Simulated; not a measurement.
**Single-point calculation of TiO2**

The run: single-point calculation of TiO2 (Imma, 12 atoms in the cell). Method and program: DFT, PBE, plane waves, PAW, no spin polarisation.

The structure derives from a Materials Project entry.

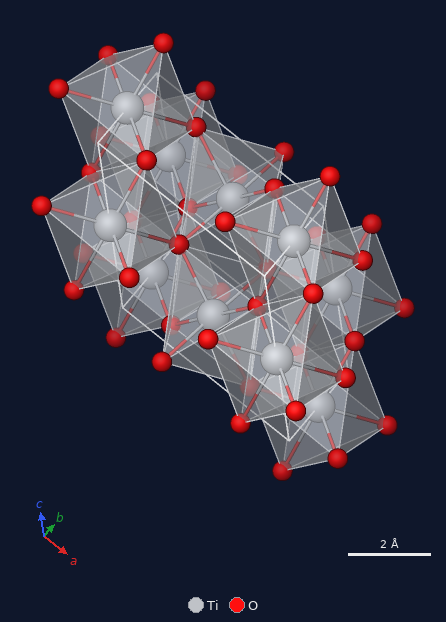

Fig. 1: The input geometry (polyhedral view of the cell of the calculation, seen slightly off an axis; polyhedra are completed across the faces of the cell).

The input:
```yaml
crystal:
  lattice:
    - [-2.97316, 3.287369, 3.287402]
    - [2.97316, -3.287369, 3.287402]
    - [2.97316, 3.287369, -3.287402]
  atoms:
    - { symbol: Ti, position: [0.504755, 0.754755, 0.75] }
    - { symbol: Ti, position: [0.495245, 0.245245, 0.25] }
    - { symbol: Ti, position: [0.0, 0.0, 0.5] }
    - { symbol: Ti, position: [0.0, 0.5, 0.0] }
    - { symbol: O, position: [0.304919, 0.30477, 0.499851] }
    - { symbol: O, position: [0.195484, 0.250383, 0.945101] }
    - { symbol: O, position: [0.304919, 0.805068, 0.000149] }
    - { symbol: O, position: [0.805282, 0.250383, 0.554899] }
    - { symbol: O, position: [0.194718, 0.749617, 0.445101] }
    - { symbol: O, position: [0.804516, 0.749617, 0.054899] }
    - { symbol: O, position: [0.695081, 0.194932, 0.999851] }
    - { symbol: O, position: [0.695081, 0.69523, 0.500149] }
basis:
  ecutwfc: 420
kpoints:
  mp_grid: { grid: [6, 6, 6] }
hamiltonian:
  xc: pbe
scf:
  occupations: { method: gaussian, width: 0.02 }
  lower_state_search: "off"
output:
  forces: true
  eigenvalues: true
  stress: true
```

Run on 2 threads of AMD EPYC (Zen 3), 189 GiB of memory available, shared host.

Command:
```bash
dft run input.yaml --threads 2 --pin off --max-ram 5120MiB --backend cpu --events-out ev --progress --plain --runs-dir out
```

Output:
```
Engine: dft, x86_64-unknown-linux-gnu
Pseudopotentials: kind: paw
Pseudopotential: Ti, paw, valence charge 12, recommended cutoff 420 eV (normal), Ti.paw
Pseudopotential: O, paw, valence charge 6, recommended cutoff 420 eV (normal), O.paw
Functional definition: PBE
  parameter kappa = 0.804
  parameter beta = 0.06672455060314922
  exchange = pbe_x(kappa = kappa, mu = beta*pi^2/3)
  correlation = pbe_c(beta = beta)
Crystal: 12 atoms, lattice volume = 128.523 Å³
Basis set: ecut = 420 eV, 2497 PW (Γ), exchange–correlation on 80×80×80 points (8 copies of the dense FFT grid, shifted against one another)
Bands: 60, of which v1, the nominal top of the filled ones, is band 48 counted from 1 (47 counted from 0)
Symmetry: 8 space group operations
Space group: Imma (ITA 74), of the structure as read, at distance tolerance 5.0e-5 Å
k-points: 46 of 216
Non-local potential: Ti, projectors of the file, l = 0: 3, l = 1: 2, l = 2: 3, l = 3: 1
Non-local potential: O, projectors of the file, l = 0: 2, l = 1: 2, l = 2: 1
PAW form: soft (Blöchl's): semilocal exchange-correlation on the pseudo side does not see the compensation charge
PAW one-centre angular grid: Ti, 590 points (default); XC on 64 Gauss nodes
PAW one-centre angular grid: O, 110 points (default); XC on 64 Gauss nodes
Initial density: superposition of atomic densities (neutral atoms: chi_scale 0, normalization atom), corrected by the library's trained network
Initial wavefunctions: pseudopotential atomic-orbital guess
Functional: x = pbe(κ = 0.804, μ = 0.2195149727645171), c = pbe(β = 0.06672455060314922)
SCF iter   1: F=—  HF=-14554.604086 eV  |F-HF|=—  |Δ(HF+E_count)|=         —  Δρ=2.25e-3  dr2=4.23e-3  ethr=1.77e-3  ⟨swp⟩=5.0  Hψ=10249  notcnv=0  defer=7
preconditioner: auto → Resta (q_TF=auto, 2.599 Å⁻¹)  ε∞=9.0  [insulator: Δε(μ)=1.815 eV  Ē_g=9.250 eV  σ=0.020 eV  W_gap=1.00  n_scr=42 (ndim 8)  ℏωp=26.2 eV  f_vac=0.025  D(μ)=0.00/eV (n_scr^D=0)  ε∞_Penn≈9.0]
SCF iter   2: F=—  HF=-14554.605449 eV  |F-HF|=—  |Δ(HF+E_count)|=   1.36e-3  Δρ=1.40e-3  dr2=1.40e-3  ethr=4.41e-6  ⟨swp⟩=2.0  Hψ=4587  notcnv=0  defer=253
SCF iter   3: F=—  HF=-14554.605830 eV  |F-HF|=—  |Δ(HF+E_count)|=   3.81e-4  Δρ=6.81e-4  dr2=2.93e-4  ethr=1.46e-6  ⟨swp⟩=2.0  Hψ=3909  notcnv=0  defer=115
automatic band count: iteration 3 solves 57 bands in place of 60: the levels show a gap, and the empty bands left out lie too high to hold charge; the band table lists the bands solved (type scf.n_extra_bands for more)
SCF iter   4: F=—  HF=-14554.606183 eV  |F-HF|=—  |Δ(HF+E_count)|=   3.53e-4  Δρ=2.45e-4  dr2=4.90e-5  ethr=3.05e-7  ⟨swp⟩=2.5  Hψ=4313  notcnv=0  defer=115
SCF iter   5: F=—  HF=-14554.606244 eV  |F-HF|=—  |Δ(HF+E_count)|=   6.05e-5  Δρ=5.58e-5  dr2=4.04e-6  ethr=5.10e-8  ⟨swp⟩=2.0  Hψ=3584  notcnv=0  defer=115
SCF iter   6: F=—  HF=-14554.606245 eV  |F-HF|=—  |Δ(HF+E_count)|=   1.68e-6  Δρ=2.36e-5  dr2=8.73e-7  ethr=4.20e-9  ⟨swp⟩=2.0  Hψ=3822  notcnv=0  defer=115
SCF iter   7: F=—  HF=-14554.606245 eV  |F-HF|=—  |Δ(HF+E_count)|=   2.73e-8  Δρ=8.93e-6  dr2=1.04e-7  ethr=9.09e-10  ⟨swp⟩=2.0  Hψ=3639  notcnv=0  defer=115
SCF iter   8: F=-14554.606245 eV  HF=-14554.606245 eV  |F-HF|=7.54e-9  |Δ(HF+E_count)|=   5.00e-8  Δρ=3.02e-6  dr2=1.21e-8  ethr=1.04e-10  ⟨swp⟩=7.1  Hψ=9079  notcnv=0
SCF 1 converged in 8 iterations: F = -14554.606245 eV  dr2 = 1.21e-8
  greatest PAW one-centre occupation: 0.999 electrons in one spin orbital (limit 2), on the Ti atom at site 2 (counted from 0), in its partial waves of l = 0
```

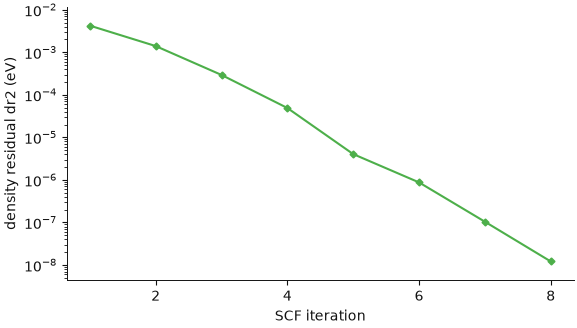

Fig. 2: Convergence of the self-consistent field: density residual dr2 against the SCF iteration. The residual falls at every step.

```
SCF converged after 8 iterations
Free energy (F): -14554.606245 eV
Harris-Foulkes:  -14554.606245 eV  (|F-HF|=7.54e-9)
Internal energy: -14554.606245 eV  (E = F + TS)
E sigma→0 (E₀):  -14554.606245 eV
Fermi energy:    9.610244 eV
--- Per-component energies (eV) ---
  E_band       = -821.018063
  E_kinetic    = 2486.243426
  E_local      = -6274.768186  (includes V_loc(G=0)·N_el)
  E_nonlocal   = 392.442864
  E_hartree    = 2385.189330
  E_xc         = -983.758430
  E_vxc        = -1245.738567  (∫ρ·V_xc dr)
  E_paw        = -5442.623574  (= ΣΔE_a)
  E_vpaw       = -949.593485  (= ΣTr[D̂ρ^β])
  E_aug_tail   = 0.020438  (compensation charges beyond the density's cutoff)
  E_ewald      = -7117.352114
  E_smearing   = -0.000000  (= −TS)
  E_closure    = -0.000000  (closes the sum)
  Σ components = -14554.606245   (vs F -14554.606245, Δ=0.00e0)
--- Forces (eV/Å), atoms counted from 1 ---
  atom   1  Ti     0.00000000     0.00000000    -0.01494084
  atom   2  Ti    -0.00000000     0.00000000     0.01494084
  atom   3  Ti     0.00000000     0.00000000    -0.00000000
  atom   4  Ti    -0.00000000     0.00000000     0.00000000
  atom   5  O     -0.02279223     0.00000000     0.04641954
  atom   6  O      0.00000000    -0.05724031    -0.01835353
  atom   7  O      0.02279223     0.00000000     0.04641954
  atom   8  O     -0.00000000     0.05724031    -0.01835353
  atom   9  O      0.00000000    -0.05724031     0.01835353
  atom  10  O     -0.00000000     0.05724031     0.01835353
  atom  11  O     -0.02279223     0.00000000    -0.04641954
  atom  12  O      0.02279223     0.00000000    -0.04641954
  max |Σ_I F_I| component: 8.67e-19 eV/Å
--- Stress (GPa, compression-positive) ---
       -1.895321       0.000000       0.000000
        0.000000      -1.133006      -0.000000
        0.000000      -0.000000      -1.041408
  P = ⅓ Tr σ = -1.3566 GPa (-13.566 kbar)
--- Band table (eV; the first three rows and the last of 46) ---
  k-point 0: bands = ["-48.2392", "-48.2231", "-48.1971", "-48.1900", "-24.7508", "-24.7448", "-24.5312", "-24.5298", "-24.4041", "-24.3965", "-24.3898", "-24.3844", "-24.3843", "-24.3814", "-24.3444", "-24.3142", "-9.3659", "-8.2418", "-8.1284", "-8.1283", "-7.8627", "-7.8616", "-7.5718", "-7.5700", "3.0696", "3.5102", "3.9826", "4.1480", "4.1488", "4.2360", "4.2388", "4.9999", "5.0000", "5.2643", "5.2657", "5.9921", "5.9948", "6.1917", "6.1944", "6.7944", "7.4774", "7.4839", "8.0167", "8.0230", "8.0233", "8.2539", "8.2555", "8.6914", "10.5290", "10.8089", "11.0685", "11.1215", "11.1441", "11.2309", "11.2537", "11.8232", "11.8316"]
  k-point 1: bands = ["-48.2361", "-48.2212", "-48.1996", "-48.1925", "-24.7258", "-24.7180", "-24.5233", "-24.5157", "-24.4203", "-24.4138", "-24.3905", "-24.3825", "-24.3785", "-24.3770", "-24.3706", "-24.3441", "-9.2517", "-8.2044", "-8.1786", "-8.0933", "-7.9303", "-7.8406", "-7.6527", "-7.6117", "3.2415", "3.6499", "3.9948", "4.1316", "4.1612", "4.2914", "4.4121", "4.9161", "4.9223", "5.1997", "5.3793", "6.1172", "6.1451", "6.2069", "6.3573", "6.6088", "7.2952", "7.3868", "7.5696", "7.8574", "7.9619", "7.9838", "8.0508", "8.6088", "10.7394", "10.9913", "11.0582", "11.0796", "11.2840", "11.2890", "11.3883", "11.7512", "11.7863"]
  k-point 2: bands = ["-48.2277", "-48.2159", "-48.2067", "-48.1993", "-24.6561", "-24.6441", "-24.5050", "-24.4822", "-24.4511", "-24.4472", "-24.4311", "-24.4271", "-24.3926", "-24.3831", "-24.3780", "-24.3720", "-8.9492", "-8.2750", "-8.1086", "-8.0806", "-7.9963", "-7.8606", "-7.8410", "-7.7186", "3.5744", "4.1071", "4.1548", "4.2051", "4.2055", "4.3536", "4.5474", "4.7967", "5.0137", "5.1411", "5.6100", "5.8189", "6.3264", "6.4025", "6.4201", "6.6141", "6.6764", "6.8092", "7.1921", "7.5241", "7.6356", "7.6781", "7.9687", "8.3306", "10.9283", "10.9851", "11.0276", "11.4026", "11.5371", "11.6166", "11.6622", "11.6907", "11.7010"]
  k-point 45: bands = ["-48.2347", "-48.2275", "-48.1972", "-48.1900", "-24.7514", "-24.7454", "-24.5416", "-24.5405", "-24.4022", "-24.3947", "-24.3886", "-24.3831", "-24.3776", "-24.3749", "-24.3320", "-24.3264", "-8.7303", "-8.7287", "-8.0444", "-8.0443", "-7.9676", "-7.9665", "-7.6905", "-7.6887", "3.3048", "3.3070", "4.3399", "4.3444", "4.9358", "4.9359", "5.1171", "5.1176", "5.1524", "5.1526", "5.9320", "5.9335", "5.9610", "5.9666", "6.4663", "6.4711", "6.5922", "6.5976", "7.2938", "7.2951", "7.4367", "7.4391", "7.6429", "7.6469", "10.5577", "10.5658", "11.1630", "11.1650", "11.5723", "11.5736", "11.8066", "11.8213", "12.2491"]
```

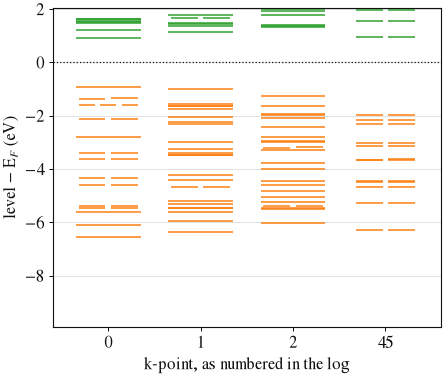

Fig. 3: Kohn–Sham levels near the Fermi level (dotted) at the few k-points that the log prints; levels within 0.02 eV of each other stand side by side. Among these points the highest filled and lowest empty levels are 1.84 eV apart, which is the gap on the mesh.

Results in brief:

| quantity | value |
| --- | --- |
| outcome | converged |
| space group (tolerance 0.01 Å) | Imma (74) |
| electrons treated | 96 |
| free energy | −14554.6062 eV |
| Fermi energy | 9.610 eV |
| gap on the k-point mesh | 1.84 eV |
| pressure | −1.36 GPa |
| largest force (length of the vector) | 0.060 eV/Å |
| wall time | 22 s (CPU time 39 s) |
| peak memory | 0.61 GiB |

Remarks:

Settings chosen away from the usual ones: scf.lower_state_search set to off.
